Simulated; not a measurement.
**Geometry relaxation of NaAl₁₀In₁₀N₂₀ (charge +1) (part 1 of 3)**

System: NaAl₁₀In₁₀N₂₀ (defect cell, 41 atoms in the cell, total charge +1).
Method: DFT PBE, scalar-relativistic, plane waves, PAW, no spin polarisation.

The structure derives from a Materials Project entry. It belongs to a series of runs on one base structure; here: Na interstitial, charge +1, atoms relaxed at the host's cell.

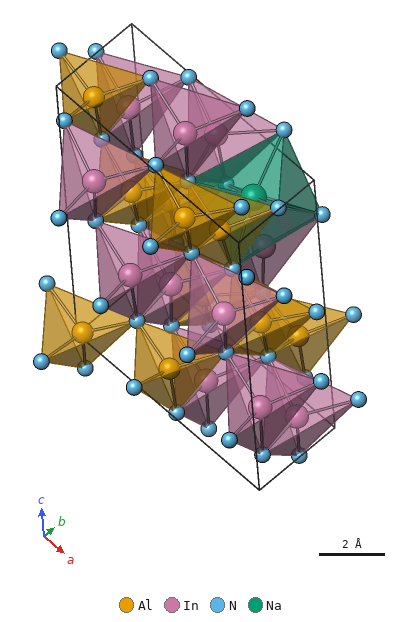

Figure 1. The starting structure (polyhedral view of the cell of the calculation, seen slightly off an axis; polyhedra are completed across the faces of the cell). An atom can appear more than once, as a periodic image.

## Input
```yaml
crystal:
  lattice:
    - [2.3720495109, -7.1161485327, 4.6391072961]
    - [-2.3720495109, 7.1161485327, 4.6391072961]
    - [-7.1161485327, -2.3720495109, -4.6391072961]
  atoms:
    - { symbol: Al, position: [0.6451640904, 0.5243758552, 0.6945215696] }
    - { symbol: Al, position: [0.2533144469, 0.7487637492, 0.5060625983] }
    - { symbol: Al, position: [0.8529835938, 0.9500114788, 0.2900735999] }
    - { symbol: Al, position: [0.0512102509, 0.3479800844, 0.9004010707] }
    - { symbol: Al, position: [0.4526244073, 0.1592964844, 0.104734213] }
    - { symbol: Al, position: [0.8029364332, 0.6038877708, 0.4014713538] }
    - { symbol: Al, position: [0.3885066659, 0.7959242807, 0.1975665257] }
    - { symbol: Al, position: [0.0263223242, 0.0148586711, 0.0176361322] }
    - { symbol: Al, position: [0.2014240514, 0.3985088822, 0.6005987533] }
    - { symbol: Al, position: [0.6021213994, 0.1919817745, 0.8016174313] }
    - { symbol: In, position: [0.7549409911, 0.2563815703, 0.4940741239] }
    - { symbol: In, position: [0.3581955639, 0.4625997079, 0.3096084349] }
    - { symbol: In, position: [0.9491168641, 0.6460207712, 0.1025553227] }
    - { symbol: In, position: [0.152734971, 0.0496205639, 0.6999635161] }
    - { symbol: In, position: [0.5171070416, 0.8463588419, 0.9191153718] }
    - { symbol: In, position: [0.0860147656, 0.6922635462, 0.7940196929] }
    - { symbol: In, position: [0.7075287854, 0.9197986139, 0.5679769182] }
    - { symbol: In, position: [0.2980671981, 0.0943526806, 0.4017679473] }
    - { symbol: In, position: [0.5010755423, 0.4988989393, 0.0010327325] }
    - { symbol: In, position: [0.903286104, 0.299264416, 0.1985795081] }
    - { symbol: "N", position: [0.9028431227, 0.732862285, 0.8937645976] }
    - { symbol: "N", position: [0.5121556064, 0.9281946809, 0.6947309979] }
    - { symbol: "N", position: [0.1031089002, 0.1326177033, 0.4882901119] }
    - { symbol: "N", position: [0.3059495075, 0.5358381584, 0.0904940728] }
    - { symbol: "N", position: [0.7092107276, 0.3398320238, 0.2874997482] }
    - { symbol: "N", position: [0.2436745389, 0.811824099, 0.3153188] }
    - { symbol: "N", position: [0.8422420887, 0.0114451911, 0.100012497] }
    - { symbol: "N", position: [0.4470599356, 0.2135654435, 0.9099035615] }
    - { symbol: "N", position: [0.6527430785, 0.6226085424, 0.5177066787] }
    - { symbol: "N", position: [0.0453788026, 0.413092079, 0.7098735109] }
    - { symbol: "N", position: [0.5840898269, 0.2792270562, 0.6256917006] }
    - { symbol: "N", position: [0.1843334056, 0.4931161568, 0.4316129469] }
    - { symbol: "N", position: [0.7855210375, 0.6965640923, 0.2305954048] }
    - { symbol: "N", position: [0.9873939269, 0.0924232332, 0.8295525421] }
    - { symbol: "N", position: [0.3596076074, 0.8973257389, 0.0365288385] }
    - { symbol: "N", position: [0.0670163266, 0.7555886996, 0.5717607605] }
    - { symbol: "N", position: [0.6599654769, 0.9599878303, 0.342355944] }
    - { symbol: "N", position: [0.2794601296, 0.1713807652, 0.1859327897] }
    - { symbol: "N", position: [0.4670818823, 0.5536847198, 0.7713277581] }
    - { symbol: "N", position: [0.8668979883, 0.3538711571, 0.9698794039] }
    - { symbol: Na, position: [0.7145905927, 0.8288016615, 0.7937905181] }
  host:
    lattice:
      - [-2.3720495109, 2.3720495109, 4.6391072961]
      - [2.3720495109, -2.3720495109, 4.6391072961]
      - [2.3720495109, 2.3720495109, -4.6391072961]
    atoms:
      - { symbol: Al, position: [0.75, 0.25, 0.5] }
      - { symbol: Al, position: [0.0, 0.0, 0.0] }
      - { symbol: In, position: [0.25, 0.75, 0.5] }
      - { symbol: In, position: [0.5, 0.5, 0.0] }
      - { symbol: "N", position: [0.6739479636, 0.125, 0.0489479636] }
      - { symbol: "N", position: [0.0760520364, 0.625, 0.9510520364] }
      - { symbol: "N", position: [0.375, 0.3260520364, 0.4510520364] }
      - { symbol: "N", position: [0.875, 0.9239479636, 0.5489479636] }
total_charge: 1
basis:
  ecutwfc: 420
  xc_grid: 2
kpoints:
  mp_grid: { grid: [2, 2, 2], shift: [0.5, 0.5, 0.5] }
hamiltonian:
  xc: pbe
scf:
  occupations: { method: gaussian, width: 0.01 }
output:
  forces: true
  stress: false
  eigenvalues: true
  charged_corrections:
    defect_position: [0.725, 0.825, 0.8]
    epsilon: [[11.1279, 0.0, 0.0], [0.0, 11.1279, 0.0], [0.0, 0.0, 11.4713]]
  write_density: true
  write_potential: true
  elf: true
  volumetric_format: npy
relax:
  adjacent_minimum: "off"
  f_tol: 0.025
  max_steps: 45
```

Launched with:
```bash
dft run input.yaml --threads 4 --pin off --max-ram 10240MiB --backend cpu --events-out ev --progress --plain --runs-dir out
```

## Log
```
Engine: dft, aarch64-unknown-linux-gnu
Pseudopotentials: kind: paw
Pseudopotential: Al, paw, valence charge 3, recommended cutoff 420 eV (normal), Al.paw
Pseudopotential: In, paw, valence charge 13, recommended cutoff 420 eV (normal), In.paw
Pseudopotential: N, paw, valence charge 5, recommended cutoff 420 eV (normal), N.paw
Pseudopotential: Na, paw, valence charge 9, recommended cutoff 420 eV (normal), Na.paw
Functional definition: PBE
  parameter kappa = 0.804
  parameter beta = 0.06672455060314922
  exchange = pbe_x(kappa = kappa, mu = beta*pi^2/3)
  correlation = pbe_c(beta = beta)
Crystal: 41 atoms, lattice volume = 522.050 Å³
Basis set: ecut = 420 eV, 10231 PW (Γ), exchange–correlation on 120×120×120 points (8 copies of the dense FFT grid, shifted against one another)
Bands: 175, of which v1, the nominal top of the filled ones, is band 134 counted from 1 (133 counted from 0)
Symmetry: 1 space group operations
Space group: P1 (ITA 1), of the structure as read, at distance tolerance 8.1e-5 Å
k-points: 4 of 8 (time reversal used)
Non-local potential: Al, projectors of the file, l = 0: 2, l = 1: 2, l = 2: 1
Non-local potential: In, projectors of the file, l = 0: 2, l = 1: 2, l = 2: 2, l = 3: 2
Non-local potential: N, projectors of the file, l = 0: 2, l = 1: 2, l = 2: 1
Non-local potential: Na, projectors of the file, l = 0: 3, l = 1: 2, l = 2: 1
PAW form: soft (Blöchl's): semilocal exchange-correlation on the pseudo side does not see the compensation charge
PAW one-centre angular grid: Al, 110 points (default); XC on 64 Gauss nodes
PAW one-centre angular grid: In, 590 points (default); XC on 64 Gauss nodes
PAW one-centre angular grid: N, 110 points (default); XC on 64 Gauss nodes
PAW one-centre angular grid: Na, 110 points (default); XC on 64 Gauss nodes
Initial density: superposition of atomic densities (neutral atoms scaled as one to the charged cell's electrons: chi_scale 0, normalization atom), corrected by the library's trained network
Initial wavefunctions: pseudopotential atomic-orbital guess
Functional: x = pbe(κ = 0.804, μ = 0.2195149727645171), c = pbe(β = 0.06672455060314922)
SCF iter   1: F=—  HF=-70550.103569 eV  |F-HF|=—  |Δ(HF+E_count)|=         —  Δρ=7.25e-3  dr2=3.73e-1  ethr=1.77e-3  ⟨swp⟩=6.5  Hψ=2869  notcnv=0  defer=43
preconditioner: auto → Resta (q_TF=auto, 2.441 Å⁻¹)  ε∞=4.1  [insulator: Δε(μ)=2.371 eV  Ē_g=14.963 eV  σ=0.010 eV  W_gap=1.00  n_scr=138 (ndim 8)  ℏωp=26.5 eV  f_vac=0.000  D(μ)=0.00/eV (n_scr^D=0)  ε∞_Penn≈4.1]
SCF iter   2: F=—  HF=-70549.980104 eV  |F-HF|=—  |Δ(HF+E_count)|=   1.23e-1  Δρ=2.48e-3  dr2=6.67e-2  ethr=1.39e-4  ⟨swp⟩=2.5  Hψ=1286  notcnv=0  defer=136
SCF iter   3: F=—  HF=-70549.958035 eV  |F-HF|=—  |Δ(HF+E_count)|=   2.21e-2  Δρ=7.30e-4  dr2=4.48e-3  ethr=2.49e-5  ⟨swp⟩=2.8  Hψ=1062  notcnv=0  defer=136
SCF iter   4: F=—  HF=-70549.957246 eV  |F-HF|=—  |Δ(HF+E_count)|=   7.89e-4  Δρ=1.29e-4  dr2=6.58e-5  ethr=1.67e-6  ⟨swp⟩=2.0  Hψ=1124  notcnv=0  defer=136
iter 5 did not close the SCF: its close was put off for the readings that it lacked (scf_convergence_deferred on its scf_iter line)
SCF iter   5: F=-70549.957261 eV  HF=-70549.957264 eV  |F-HF|=2.66e-6  |Δ(HF+E_count)|=   1.75e-5  Δρ=3.45e-5  dr2=6.07e-6  ethr=2.45e-8  ⟨swp⟩=2.0  Hψ=1072  notcnv=0  defer=136
SCF iter   6: F=-70549.957264 eV  HF=-70549.957264 eV  |F-HF|=1.07e-7  |Δ(HF+E_count)|=   8.26e-8  Δρ=9.73e-6  dr2=3.82e-7  ethr=2.26e-9  ⟨swp⟩=16.2  Hψ=6233  notcnv=0
SCF 1 converged in 6 iterations: F = -70549.957264 eV  dr2 = 3.82e-7
  greatest PAW one-centre occupation: 1.000 electrons in one spin orbital (limit 2), on the Na atom at site 40 (counted from 0), in its partial waves of l = 1
relax step   1: F+E_penalty+E_count = -70549.95726404 eV  Δ(F+E_penalty+E_count) = +0.000e0 eV  max|allowed force component| = 3.119e-1 eV/Å  Δτ_max = 0.0000 Å  (6 SCF iters, dr2 threshold 1.56e-5 eV, accepted)
Initial density: handed on by an earlier stage of this run
Initial wavefunctions: those handed on with the density
iter 1 solved again at ethr=3.46e-6 eV; its pass at ethr=3.10e-3 eV (dr2=9.28e-3 eV) is discarded
SCF iter   1: F=—  HF=-70549.979457 eV  |F-HF|=—  |Δ(HF+E_count)|=         —  Δρ=1.61e-3  dr2=9.59e-3  ethr=3.46e-6  ⟨swp⟩=2.0  Hψ=2213  notcnv=0  defer=136
preconditioner: auto → Resta (q_TF=auto, 2.441 Å⁻¹)  ε∞=4.2  [insulator: Δε(μ)=2.412 eV  Ē_g=14.842 eV  σ=0.010 eV  W_gap=1.00  n_scr=138 (ndim 8)  ℏωp=26.5 eV  f_vac=0.000  D(μ)=0.00/eV (n_scr^D=0)  ε∞_Penn≈4.2]
SCF iter   2: F=—  HF=-70549.976843 eV  |F-HF|=—  |Δ(HF+E_count)|=   2.61e-3  Δρ=7.30e-4  dr2=2.07e-3  ethr=3.46e-6  ⟨swp⟩=2.0  Hψ=1103  notcnv=0  defer=136
SCF iter   3: F=—  HF=-70549.976777 eV  |F-HF|=—  |Δ(HF+E_count)|=   6.58e-5  Δρ=1.38e-4  dr2=9.66e-5  ethr=7.72e-7  ⟨swp⟩=2.0  Hψ=1081  notcnv=0  defer=136
iter 4 did not close the SCF: its close was put off for the readings that it lacked (scf_convergence_deferred on its scf_iter line)
SCF iter   4: F=-70549.976768 eV  HF=-70549.976769 eV  |F-HF|=6.35e-7  |Δ(HF+E_count)|=   8.70e-6  Δρ=2.09e-5  dr2=2.85e-6  ethr=3.60e-8  ⟨swp⟩=2.0  Hψ=804  notcnv=0  defer=136
iter 5 did not close the SCF: its close was put off for the readings that it lacked (scf_convergence_deferred on its scf_iter line)
SCF iter   5: F=-70549.976769 eV  HF=-70549.976769 eV  |F-HF|=3.38e-8  |Δ(HF+E_count)|=   2.19e-7  Δρ=5.02e-6  dr2=1.67e-7  ethr=1.07e-9  ⟨swp⟩=2.0  Hψ=1084  notcnv=0  defer=136
SCF iter   6: F=-70549.976769 eV  HF=-70549.976769 eV  |F-HF|=4.45e-9  |Δ(HF+E_count)|=   2.08e-8  Δρ=1.43e-6  dr2=1.22e-8  ethr=6.22e-11  ⟨swp⟩=13.8  Hψ=5033  notcnv=0
SCF 2 converged in 6 iterations: F = -70549.976769 eV  dr2 = 1.22e-8
  greatest PAW one-centre occupation: 1.001 electrons in one spin orbital (limit 2), on the Na atom at site 40 (counted from 0), in its partial waves of l = 1
relax step   2: F+E_penalty+E_count = -70549.97676879 eV  Δ(F+E_penalty+E_count) = -1.950e-2 eV  max|allowed force component| = 1.220e-1 eV/Å  Δτ_max = 0.0251 Å  (6 SCF iters, dr2 threshold 6.08e-6 eV, accepted)
SCF iter   1: F=—  HF=-70549.979688 eV  |F-HF|=—  |Δ(HF+E_count)|=         —  Δρ=6.44e-4  dr2=1.84e-3  ethr=5.70e-6  ⟨swp⟩=3.0  Hψ=1416  notcnv=0  defer=136
preconditioner: auto → Resta (q_TF=auto, 2.441 Å⁻¹)  ε∞=4.2  [insulator: Δε(μ)=2.424 eV  Ē_g=14.844 eV  σ=0.010 eV  W_gap=1.00  n_scr=138 (ndim 8)  ℏωp=26.5 eV  f_vac=0.000  D(μ)=0.00/eV (n_scr^D=0)  ε∞_Penn≈4.2]
SCF iter   2: F=—  HF=-70549.979194 eV  |F-HF|=—  |Δ(HF+E_count)|=   4.95e-4  Δρ=2.91e-4  dr2=3.97e-4  ethr=6.87e-7  ⟨swp⟩=3.0  Hψ=1336  notcnv=0  defer=136
SCF iter   3: F=—  HF=-70549.979547 eV  |F-HF|=—  |Δ(HF+E_count)|=   3.53e-4  Δρ=5.11e-5  dr2=1.28e-5  ethr=1.48e-7  ⟨swp⟩=2.0  Hψ=1083  notcnv=0  defer=136
iter 4 did not close the SCF: its close was put off for the readings that it lacked (scf_convergence_deferred on its scf_iter line)
SCF iter   4: F=-70549.979546 eV  HF=-70549.979546 eV  |F-HF|=3.53e-8  |Δ(HF+E_count)|=   6.81e-7  Δρ=8.42e-6  dr2=4.24e-7  ethr=4.77e-9  ⟨swp⟩=2.0  Hψ=1096  notcnv=0  defer=136
iter 5 did not close the SCF: its close was put off for the readings that it lacked (scf_convergence_deferred on its scf_iter line)
SCF iter   5: F=-70549.979546 eV  HF=-70549.979546 eV  |F-HF|=3.41e-9  |Δ(HF+E_count)|=   5.52e-8  Δρ=2.15e-6  dr2=2.57e-8  ethr=1.58e-10  ⟨swp⟩=2.0  Hψ=1076  notcnv=0  defer=136
SCF iter   6: F=-70549.979546 eV  HF=-70549.979546 eV  |F-HF|=1.02e-10  |Δ(HF+E_count)|=   1.09e-8  Δρ=5.52e-7  dr2=1.91e-9  ethr=9.61e-12  ⟨swp⟩=13.0  Hψ=4669  notcnv=0
SCF 3 converged in 6 iterations: F = -70549.979546 eV  dr2 = 1.91e-9
relax step   3: F+E_penalty+E_count = -70549.97954599 eV  Δ(F+E_penalty+E_count) = -2.777e-3 eV  max|allowed force component| = 6.085e-2 eV/Å  Δτ_max = 0.0087 Å  (6 SCF iters, dr2 threshold 9.30e-7 eV, accepted)
SCF iter   1: F=—  HF=-70549.979794 eV  |F-HF|=—  |Δ(HF+E_count)|=         —  Δρ=4.35e-4  dr2=8.11e-4  ethr=2.68e-6  ⟨swp⟩=3.0  Hψ=1423  notcnv=0  defer=136
preconditioner: auto → Resta (q_TF=auto, 2.441 Å⁻¹)  ε∞=4.2  [insulator: Δε(μ)=2.429 eV  Ē_g=14.842 eV  σ=0.010 eV  W_gap=1.00  n_scr=138 (ndim 8)  ℏωp=26.5 eV  f_vac=0.000  D(μ)=0.00/eV (n_scr^D=0)  ε∞_Penn≈4.2]
SCF iter   2: F=—  HF=-70549.979606 eV  |F-HF|=—  |Δ(HF+E_count)|=   1.87e-4  Δρ=2.10e-4  dr2=2.14e-4  ethr=3.02e-7  ⟨swp⟩=2.0  Hψ=916  notcnv=0  defer=136
SCF iter   3: F=—  HF=-70549.979533 eV  |F-HF|=—  |Δ(HF+E_count)|=   7.30e-5  Δρ=2.66e-5  dr2=6.11e-6  ethr=7.98e-8  ⟨swp⟩=2.0  Hψ=1100  notcnv=0  defer=136
SCF iter   4: F=—  HF=-70549.979987 eV  |F-HF|=—  |Δ(HF+E_count)|=   4.53e-4  Δρ=7.22e-6  dr2=3.87e-7  ethr=2.28e-9  ⟨swp⟩=2.0  Hψ=1100  notcnv=0  defer=136
iter 5 did not close the SCF: its close was put off for the readings that it lacked (scf_convergence_deferred on its scf_iter line)
SCF iter   5: F=-70549.979987 eV  HF=-70549.979987 eV  |F-HF|=3.26e-9  |Δ(HF+E_count)|=   1.80e-8  Δρ=1.73e-6  dr2=1.60e-8  ethr=1.44e-10  ⟨swp⟩=2.0  Hψ=1100  notcnv=0  defer=136
SCF iter   6: F=-70549.979987 eV  HF=-70549.979987 eV  |F-HF|=1.31e-10  |Δ(HF+E_count)|=   1.63e-9  Δρ=4.85e-7  dr2=1.05e-9  ethr=5.97e-12  ⟨swp⟩=12.0  Hψ=4430  notcnv=0
SCF 4 converged in 6 iterations: F = -70549.979987 eV  dr2 = 1.05e-9
relax step   4: F+E_penalty+E_count = -70549.97998656 eV  Δ(F+E_penalty+E_count) = -4.406e-4 eV  max|allowed force component| = 9.999e-3 eV/Å  Δτ_max = 0.0100 Å  (6 SCF iters, accepted)
```

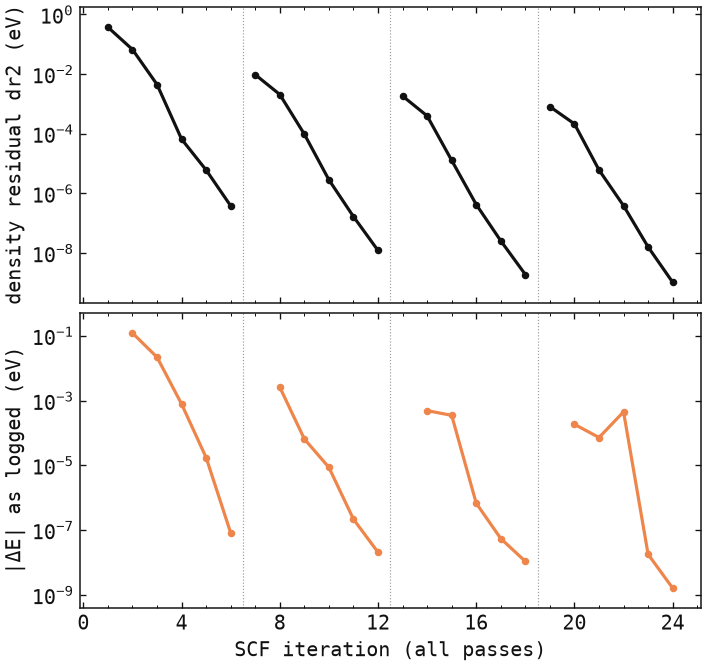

Figure 2. Convergence of the self-consistent field: density residual dr2 and size of the energy change against the SCF iteration. The dotted lines part the SCF passes of the relaxation: geometry steps, rejected trials and re-solves on a re-selected basis. The passes take 6, 6, 6 and 6 iterations.

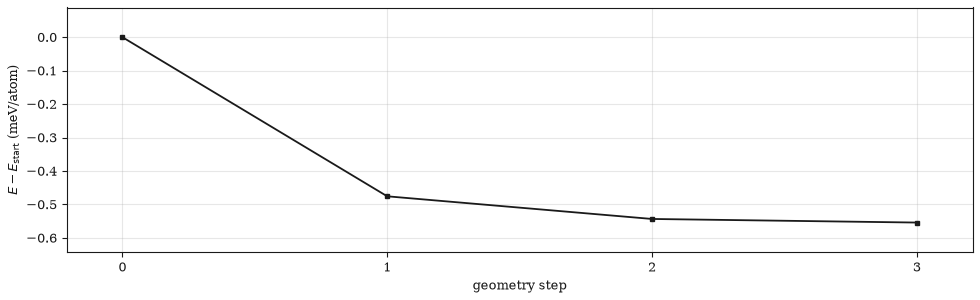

Figure 3. Progress of the relaxation, step by step (the first geometry is step 0 here and step 1 in the log).

Run time: a run of the PBE relaxation behind this (41 atoms in its input) took 95 s of wall time on 4 threads of Arm Neoverse V1, with a peak memory of 2 GiB. The machine was shared, so the time is rough. The program was a development build.
